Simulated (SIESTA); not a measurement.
## Energy of K along an even scaling of the cell

System: K (Im-3m, 1 atom in the cell).
Method: Kohn-Sham DFT of a periodic cell, PBE, PseudoDojo 0.4 standard NC, numerical atomic orbitals, no spin polarisation (SIESTA 5.4.2).

The 7 runs differ only in the geometry, by an even scaling of the cell at fixed fractional positions. The structure derives from a Materials Project entry.

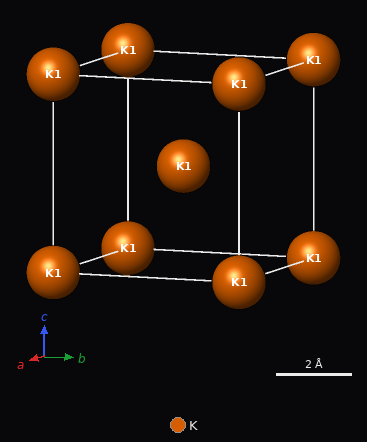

Figure 1. The structure of run 4 (ball-and-stick view of the cell 2 times as large as that of the calculation, set on its symmetry axes, seen slightly off an axis; atoms are numbered from 1 in the order of the input).

## Input of run 4
```
SystemName                      K
SystemLabel                     K
NumberOfSpecies                 1
NumberOfAtoms                   1
%block ChemicalSpeciesLabel
  1  19 K
%endblock ChemicalSpeciesLabel

LatticeConstant                 1.0 Ang
%block LatticeVectors
    -2.6975585167     2.6975585167     2.6975585167
     2.6975585167    -2.6975585167     2.6975585167
     2.6975585167     2.6975585167    -2.6975585167
%endblock LatticeVectors
AtomicCoordinatesFormat         Fractional
%block AtomicCoordinatesAndAtomicSpecies
     0.0000000000     0.0000000000     0.0000000000  1  K
%endblock AtomicCoordinatesAndAtomicSpecies

%block kgrid.MonkhorstPack
    7   0   0  0.0
    0   7   0  0.0
    0   0   7  0.0
%endblock kgrid.MonkhorstPack
XC.Functional                   GGA
XC.Authors                      PBE
PAO.BasisSize                   DZP
PAO.EnergyShift                 0.002 Ry
Mesh.Cutoff                     800 Ry
OccupationFunction              FD
ElectronicTemperature           0.05 eV
MaxSCFIterations                120
SCF.MustConverge                false
SCF.Mixer.Method                Pulay
SCF.Mixer.Weight                0.25
SCF.Mixer.History               8
SCF.DM.Tolerance                5.0e-05
SCF.H.Tolerance                 1.0e-03 eV
WriteForces                     true
Charge.Mulliken                 end
%block PAO.Basis
  K 4
  n=3 0 1
    4.024
  n=4 0 2
    9.500 0.000
  n=3 1 1
    4.801
  n=4 1 1
    9.500
%endblock PAO.Basis
```

Command:
```bash
siesta < K.fdf > K.out 2>&1
```

Lattice vectors (Å) and fractional positions of run 4:
```
  -2.697559    2.697559    2.697559
   2.697559   -2.697559    2.697559
   2.697559    2.697559   -2.697559
K   0.000000  0.000000  0.000000
```

Run 3 differs from it as follows:
```diff
-    -2.6975585167     2.6975585167     2.6975585167
-     2.6975585167    -2.6975585167     2.6975585167
-     2.6975585167     2.6975585167    -2.6975585167
+    -2.6794535516     2.6794535516     2.6794535516
+     2.6794535516    -2.6794535516     2.6794535516
+     2.6794535516     2.6794535516    -2.6794535516
```

## Results, with one run withheld

```tsv
run	volume per atom (Å³)	free energy per atom, from the lowest run given (meV)	pressure (GPa)
1	73.807	0.00	0.03
2	75.378	0.12	−0.06
3	76.948	?	?
4	78.519	2.77	−0.21
5	80.089	5.16	−0.27
6	81.659	8.17	−0.34
7	83.230	11.75	−0.39
```

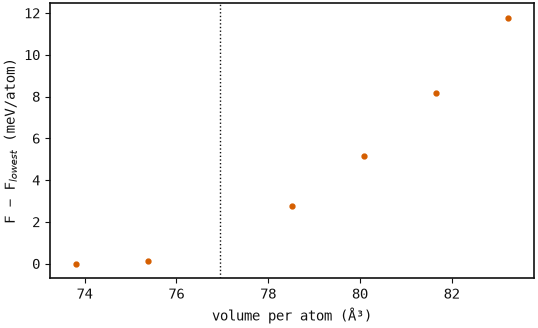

Figure 2. Free energy per atom of the runs given; the dotted line marks run 3.

Fit the runs given and predict run 3.

A cubic polynomial in V^(−2/3) (the Birch–Murnaghan form), fitted to the 6 runs given, misses them by under 0.01 meV per atom. With x = V^(−2/3) − 0.05447 Å⁻², it reads F = 2.9611 − 2922.4 x + 7.1321e+05 x² − 2.8517e+06 x³ (meV per atom). At run 3 it gives 1.07 meV per atom, and the run itself gives 1.07. The slope of the fit gives a pressure −dF/dV of −0.14 GPa there, and the run prints −0.14 GPa. The fit has its minimum at 74.373 Å³ per atom, where V d²F/dV² gives 4.26 GPa: the bulk modulus at this level, since symmetry fixes the shape and the positions.

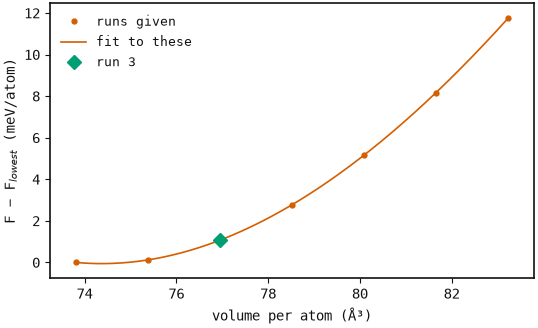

Figure 3. The fit and the withheld run.

## Some lines of the output (run 3)
```
[...]
outcell: Cell volume (Ang**3)        :     76.9482
stepf: Fermi-Dirac step function
siesta: Etot    =      -817.646308
siesta: FreeEng =      -817.652876
        iscf     Eharris(eV)        E_KS(eV)     FreeEng(eV)     dDmax    Ef(eV) dHmax(eV)
siesta: E_KS(eV) =             -817.6577
siesta: E_KS - E_eggbox =      -817.6577
siesta: Etot    =      -817.657707
siesta: FreeEng =      -817.664287
siesta:         Fermi =      -2.645450
siesta: Cell volume =         76.948240 Ang**3
    Orbital volume contribution        =           1.785554 eV
```

Notes: With a small basis of atomic orbitals these values can differ much from converged plane-wave results.

Run times: 7 timed runs behind this (PBE single point) needed 7.4 to 10 s of wall time each (median 9.6 s), on one thread of Arm Neoverse V1. Launch command of the longest: `siesta K.fdf > K.out 2>&1`. The hosts were shared with other jobs.
